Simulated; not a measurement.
# C3H4BrF: one molecule under many settings, part 2 of 2

Gaussian basis; the settings change from run to run.

## 7. HF/x2c-TZVPPall

The input, in.yaml:

```yaml
crystal:
  periodic: [false, false, false]
  atoms:
    - {symbol: C, position_ang: [0.550986, 0.811213, -1.013447]}
    - {symbol: C, position_ang: [0.474811, -0.124799, -0.087579]}
    - {symbol: Br, position_ang: [1.942826, -1.237193, 0.342747]}
    - {symbol: C, position_ang: [-0.722173, -0.453241, 0.740308]}
    - {symbol: F, position_ang: [-1.778779, 0.362874, 0.416174]}
    - {symbol: H, position_ang: [-0.321413, 1.419702, -1.219021]}
    - {symbol: H, position_ang: [1.457313, 0.991143, -1.574785]}
    - {symbol: H, position_ang: [-1.021492, -1.493622, 0.575264]}
    - {symbol: H, position_ang: [-0.493578, -0.322376, 1.803240]}
basis:
  gaussian: {orbitals: x2c-TZVPPall}
hamiltonian: {xc: {name: HF}}
```

Command:

```console
$ dft run in.yaml --threads 4 --pin off --events-out ev --progress --plain --max-ram 10444MiB
```

What it wrote:

```text
Functional definition: HF
  name "HF"
  cite "Fock, Z. Phys. 61, 126 (1930) doi:10.1007/BF01340294"
  parent pbe
  exchange = exact_x
  correlation = 0
1612 factors; their error is unknown
mean field evaluation 1: about -76732.3904 eV, gradient 3.2e1 eV
mean field evaluation 2: about -76734.6040 eV, gradient 1.7e1 eV
mean field evaluation 4: about -76735.1806 eV, gradient 1.3e0 eV
mean field evaluation 8: about -76735.1873 eV, gradient 5.8e-2 eV
mean field -76736.35376183 eV, -2820.0089869786 hartree, gradient 4.4e-5 eV, S^2 0.000000; 0 other end points of the search recorded, 0 dependent functions left out
reference -76736.35376183 eV, -2820.0089869786 hartree; 33, 33 occupied and 195, 195 virtual orbitals, 1612 factors
Total energy: -76736.35376183 eV, -2820.0089869786 hartree
Relativity: scalar
```

It took 1.4 s on 4 threads of Arm Neoverse V1, shared host; peak memory 0.48 GiB.

## 8. PBE0-DH/def2-TZVPP

Set apart from the defaults: atoms shaken by 0.08 Å, high accuracy.

The input, in.yaml:

```yaml
crystal:
  periodic: [false, false, false]
  atoms:
    - {symbol: C, position_ang: [0.406129, 0.782759, -1.041220]}
    - {symbol: C, position_ang: [0.499090, -0.115695, -0.028872]}
    - {symbol: Br, position_ang: [2.070981, -1.264632, 0.358121]}
    - {symbol: C, position_ang: [-0.647398, -0.502259, 0.780955]}
    - {symbol: F, position_ang: [-1.804165, 0.533577, 0.341330]}
    - {symbol: H, position_ang: [-0.341735, 1.587611, -1.356674]}
    - {symbol: H, position_ang: [1.552110, 1.032581, -1.384083]}
    - {symbol: H, position_ang: [-1.050039, -1.527881, 0.636657]}
    - {symbol: H, position_ang: [-0.514478, -0.207118, 1.800798]}
basis:
  gaussian: {orbitals: def2-TZVPP}
hamiltonian: {xc: {name: PBE0-DH}}
accuracy: high
output: {forces: true}
```

Launched as before.

What it wrote:

```text
Functional definition: PBE0-DH
  name "PBE0-DH"
  cite "Brémond & Adamo, J. Chem. Phys. 135, 024106 (2011) doi:10.1063/1.3604569"
  cite "Perdew, Burke & Ernzerhof, Phys. Rev. Lett. 77, 3865 (1996) doi:10.1103/PhysRevLett.77.3865"
  parameter a = 1/2
  parameter c = 1/8
  exchange = (1 - a)*pbe_x + a*exact_x
  correlation = (1 - c)*pbe_c + c*(mp2_os + mp2_ss)
3918 factors; integrals over basis functions are off by at most 2.4e-8 eV
mean field evaluation 1: about -75914.5208 eV, gradient 4.0e1 eV
mean field evaluation 2: about -75914.6580 eV, gradient 4.0e1 eV
mean field evaluation 4: about -75918.3060 eV, gradient 5.6e0 eV
mean field evaluation 8: about -75918.3674 eV, gradient 7.9e-1 eV
mean field evaluation 16: about -75918.3686 eV, gradient 1.1e-4 eV
mean field -75918.36857672 eV, -2789.9485858759 hartree, gradient 1.2e-8 eV, S^2 0.000000; 0 other end points of the search recorded, 0 dependent functions left out
13 core orbitals not correlated: weight in the atoms' cores, before any rotation towards them, 1.000 or more for the frozen orbitals, at most 0.000 for the correlated occupied ones
reference -75918.36857840 eV, -2789.9485859377 hartree; 20, 20 occupied and 195, 195 virtual orbitals, 3918 factors
second order -34.23693762 eV of doubles, -0.00000000 eV of singles
the calculation of the forces begins
Total energy: -75922.64819560 eV, -2790.1058589691 hartree
Atom 0 at     0.406129     0.782759    -1.041220 Å, force     4.672875     1.203467     0.455082 eV/Å
Atom 1 at     0.499090    -0.115695    -0.028872 Å, force    -0.455003     0.450192    -2.060174 eV/Å
Atom 2 at     2.070981    -1.264632     0.358121 Å, force    -1.413669     1.285335    -0.396128 eV/Å
Atom 3 at    -0.647398    -0.502259     0.780955 Å, force    -3.191118     1.990334    -0.897758 eV/Å
Atom 4 at    -1.804165     0.533577     0.341330 Å, force     2.640799    -2.936977     1.099138 eV/Å
Atom 5 at    -0.341735     1.587611    -1.356674 Å, force     0.794075    -2.032990     0.967444 eV/Å
Atom 6 at     1.552110     1.032581    -1.384083 Å, force    -3.194574    -0.663094     0.139259 eV/Å
Atom 7 at    -1.050039    -1.527881     0.636657 Å, force     0.202395     0.961182     0.074759 eV/Å
Atom 8 at    -0.514478    -0.207118     1.800798 Å, force    -0.055779    -0.257448     0.618377 eV/Å
Dipole moment:     0.172692    -0.112623     0.068947 e Å
```

Wall time 52 s (4 threads of Arm Neoverse V1, shared host); peak memory 1.6 GiB.

Largest force 4.847 eV/Å, dipole 1.04 D.

## 9. revPBE/aug-pcseg-2

This run has atoms shaken by 0.03 Å.

The input, in.yaml:

```yaml
crystal:
  periodic: [false, false, false]
  atoms:
    - {symbol: C, position_ang: [0.550297, 0.802259, -1.007578]}
    - {symbol: C, position_ang: [0.501072, -0.128658, -0.092579]}
    - {symbol: Br, position_ang: [1.939190, -1.225797, 0.323992]}
    - {symbol: C, position_ang: [-0.744273, -0.468392, 0.749281]}
    - {symbol: F, position_ang: [-1.744550, 0.367291, 0.448228]}
    - {symbol: H, position_ang: [-0.261924, 1.384286, -1.245171]}
    - {symbol: H, position_ang: [1.494118, 1.046460, -1.539213]}
    - {symbol: H, position_ang: [-1.062003, -1.466758, 0.604642]}
    - {symbol: H, position_ang: [-0.496368, -0.309720, 1.784617]}
basis:
  gaussian: {orbitals: aug-pcseg-2}
hamiltonian: {xc: {name: revPBE}}
output: {forces: true}
```

Launched as before.

What it wrote:

```text
Functional definition: revPBE
  name "revPBE"
  cite "Zhang & Yang, Phys. Rev. Lett. 80, 890 (1998) doi:10.1103/PhysRevLett.80.890"
  cite "Perdew, Burke & Ernzerhof, Phys. Rev. Lett. 77, 3865 (1996) doi:10.1103/PhysRevLett.77.3865"
  parameter kappa = 1.245
  parameter beta = 0.06672455060314922
  exchange = pbe_x(kappa = kappa, mu = beta*pi^2/3)
  correlation = pbe_c(beta = beta)
1475 factors; their error is unknown
mean field evaluation 1: about -75913.4432 eV, gradient 9.3e1 eV
mean field evaluation 2: about -75769.2876 eV, gradient 2.1e2 eV
mean field evaluation 4: about -75929.8764 eV, gradient 4.3e1 eV
mean field evaluation 8: about -75934.4014 eV, gradient 2.5e-1 eV
mean field evaluation 16: about -75934.3230 eV, gradient 8.3e-3 eV
mean field -75934.32304626 eV, -2790.5349018171 hartree, gradient 5.2e-5 eV, S^2 0.000000; 0 other end points of the search recorded, 0 dependent functions left out
the calculation of the forces begins
reference -75934.32312733 eV, -2790.5349047965 hartree; 33, 33 occupied and 302, 302 virtual orbitals, 1475 factors
Total energy: -75934.32312733 eV, -2790.5349047965 hartree
Atom 0 at     0.550297     0.802259    -1.007578 Å, force     2.812039     0.203037    -0.999919 eV/Å
Atom 1 at     0.501072    -0.128658    -0.092579 Å, force    -1.458911    -0.889790     1.080203 eV/Å
Atom 2 at     1.939190    -1.225797     0.323992 Å, force     1.038262    -0.722875     0.324187 eV/Å
Atom 3 at    -0.744273    -0.468392     0.749281 Å, force     2.233590     0.558636    -0.252464 eV/Å
Atom 4 at    -1.744550     0.367291     0.448228 Å, force    -1.981256     1.405249    -0.635457 eV/Å
Atom 5 at    -0.261924     1.384286    -1.245171 Å, force    -2.099875     1.361473    -0.444678 eV/Å
Atom 6 at     1.494118     1.046460    -1.539213 Å, force    -0.528899    -0.269652     0.247537 eV/Å
Atom 7 at    -1.062003    -1.466758     0.604642 Å, force    -0.330273    -1.536698    -0.266623 eV/Å
Atom 8 at    -0.496368    -0.309720     1.784617 Å, force     0.315324    -0.109380     0.947215 eV/Å
Dipole moment:     0.000828    -0.019388     0.010964 e Å
```

It took 5.5 s on 4 threads of Arm Neoverse V1, shared host; peak memory 0.56 GiB.

Largest force 2.991 eV/Å, dipole 0.11 D.

## 10. wB97M-V/def2-TZVPD

Options: coordinates scaled by 1.05, the search for lower states set to light.

The input, in.yaml:

```yaml
crystal:
  periodic: [false, false, false]
  atoms:
    - {symbol: C, position_ang: [0.578536, 0.851773, -1.064120]}
    - {symbol: C, position_ang: [0.498552, -0.131039, -0.091958]}
    - {symbol: Br, position_ang: [2.039967, -1.299052, 0.359884]}
    - {symbol: C, position_ang: [-0.758281, -0.475903, 0.777323]}
    - {symbol: F, position_ang: [-1.867718, 0.381018, 0.436982]}
    - {symbol: H, position_ang: [-0.337484, 1.490687, -1.279972]}
    - {symbol: H, position_ang: [1.530179, 1.040701, -1.653524]}
    - {symbol: H, position_ang: [-1.072567, -1.568303, 0.604027]}
    - {symbol: H, position_ang: [-0.518257, -0.338495, 1.893402]}
basis:
  gaussian: {orbitals: def2-TZVPD}
hamiltonian: {xc: {name: wB97M-V}}
scf: {lower_state_search: light}
output: {forces: true}
```

Launched as before.

What it wrote:

```text
Functional definition: wB97M-V
  name "wB97M-V"
  cite "Mardirossian & Head-Gordon, J. Chem. Phys. 144, 214110 (2016) doi:10.1063/1.4952647"
  cite "Becke, J. Chem. Phys. 107, 8554 (1997) doi:10.1063/1.475007"
  cite "Vydrov & Van Voorhis, J. Chem. Phys. 133, 244103 (2010) doi:10.1063/1.3521275"
  # Of w^i u^j: cxij and so on, Table III.
  parameter omega = 0.3/bohr
  parameter cx = 0.15
  parameter cx01 = 1.007
  parameter cx10 = 0.259
  parameter css00 = 0.443
  parameter css04 = -1.437
  parameter css10 = -4.535
  parameter css20 = -3.390
  parameter css43 = 4.278
  parameter cos00 = 1.000
  parameter cos10 = 1.358
  parameter cos20 = 2.924
  parameter cos21 = -8.812
  parameter cos60 = -1.390
  parameter cos61 = 9.142
  parameter b = 6.0
  parameter c = 0.01
  gx(w, u) = 1 - cx + cx01*u + cx10*w
  gss(w, u) = css00 + css04*u^4 + css10*w + css20*w^2 + css43*w^4*u^3
  gos(w, u) = cos00 + cos10*w + (cos20 + cos21*u)*w^2 + (cos60 + cos61*u)*w^6
  exchange = spin_sum(e_x_unif_sr(omega)*gx(b97_w, b97_u_x)) + cx*exact_x_sr(omega) + exact_x_lr(omega)
  correlation = spin_sum(e_c_pw_mod_same_spin*gss(b97_w, b97_u_same))
      + integral(e_c_pw_mod_opposite_spin*gos(b97_w_opposite, b97_u_opposite)) + vv10(b, c)
1372 factors; their error is unknown
406 factors; integrals over basis functions are off by at most 3.8e-5 eV
mean field evaluation 1: about -75931.4290 eV, gradient 3.7e1 eV
mean field evaluation 2: about -75932.0029 eV, gradient 3.5e1 eV
mean field evaluation 4: about -75934.2628 eV, gradient 2.4e0 eV
mean field evaluation 8: about -75934.2871 eV, gradient 5.8e-2 eV
mean field evaluation 16: about -75934.4595 eV, gradient 2.1e-4 eV
mean field -75934.45950455 eV, -2790.5399165669 hartree, gradient 7.7e-5 eV, S^2 0.000000; 0 other end points of the search recorded, 0 dependent functions left out
the calculation of the forces begins
reference -75934.45957507 eV, -2790.5399191586 hartree; 33, 33 occupied and 211, 211 virtual orbitals, 1372 factors
Total energy: -75934.45957507 eV, -2790.5399191586 hartree
Atom 0 at     0.578536     0.851773    -1.064120 Å, force    -0.093432    -1.403832     1.379554 eV/Å
Atom 1 at     0.498552    -0.131039    -0.091958 Å, force    -0.316401     1.503409    -1.298635 eV/Å
Atom 2 at     2.039967    -1.299052     0.359884 Å, force    -1.305299     0.984085    -0.377897 eV/Å
Atom 3 at    -0.758281    -0.475903     0.777323 Å, force     0.121427    -0.143140     0.084436 eV/Å
Atom 4 at    -1.867718     0.381018     0.436982 Å, force     1.678612    -1.187483     0.410710 eV/Å
Atom 5 at    -0.337484     1.490687    -1.279972 Å, force     1.341578    -1.017986     0.394629 eV/Å
Atom 6 at     1.530179     1.040701    -1.653524 Å, force    -1.413080    -0.355688     0.947014 eV/Å
Atom 7 at    -1.072567    -1.568303     0.604027 Å, force     0.394473     1.700568     0.163392 eV/Å
Atom 8 at    -0.518257    -0.338495     1.893402 Å, force    -0.407878    -0.079934    -1.703202 eV/Å
Dipole moment:     0.062059    -0.023335    -0.004531 e Å
```

Wall time 15 s (4 threads of Arm Neoverse V1, shared host); peak memory 0.98 GiB.

Largest force 2.097 eV/Å, dipole 0.32 D.

## 11. The runs in one table

| level | charge | multiplicity | geometry | functions | energy (eV) | time |
| --- | --- | --- | --- | --- | --- | --- |
| B97M-V/def2-TZVPP | -1 | 2 | relaxed | 228 | -75925.600 | 2 min |
| PBE/def2-SVPD | 0 | 1 | relaxed | 156 | -75908.932 | 1.9 s |
| B3LYP/cc-pVTZ-DK | 0 | 1 | relaxed | 219 | -76819.751 | 2.6 s |
| RPBE/def2-mTZVPP | 0 | 1 | relaxed | 137 | -75936.346 | 8.5 s |
| B3LYP/aug-pcseg-2 | 0 | 1 | relaxed | 335 | -75942.917 | 11 s |
| HF/x2c-TZVPPall | 0 | 1 | relaxed | 228 | -76736.354 | 1.4 s |
| PBE0-DH/def2-TZVPP | 0 | 1 | shaken | 228 | -75922.648 | 52 s |
| revPBE/aug-pcseg-2 | 0 | 1 | shaken | 335 | -75934.323 | 5.5 s |
| wB97M-V/def2-TZVPD | 0 | 1 | scaled | 244 | -75934.460 | 15 s |

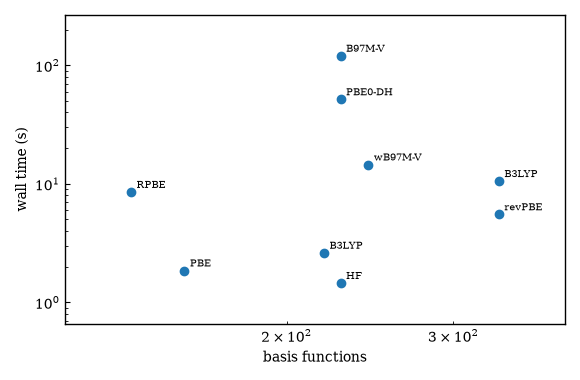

Wall time against the number of basis functions (shared host).

## 12. Outcome

The summary covers parts 1 to 2.

```
                                         quantity                     value
                                             runs                         9
                                         quickest    HF/x2c-TZVPPall, 1.4 s
                                          slowest  B97M-V/def2-TZVPP, 2 min
spread of total energies, same state and geometry                  910.8 eV
                  dipole, same state and geometry            0.17 to 0.25 D
```

What this shows: Run time spans a factor of 83, from HF/x2c-TZVPPall to B97M-V/def2-TZVPP. The jobs differ in tasks and options as well as level. Total energies at one charge and spin differ by 911 eV between levels, so only differences within one level mean anything. Some of these runs are scalar-relativistic and others not, which shifts the totals of all-electron atoms past neon by several eV an atom and more; core potentials, where a basis has them, take the core out of the total altogether. At the PBE0-D4/def2-TZVP geometry and in the same state, the sound runs without point charges leave forces up to 1.14 eV/Å (RPBE/def2-mTZVPP), against 4.8 eV/Å where the atoms were moved.
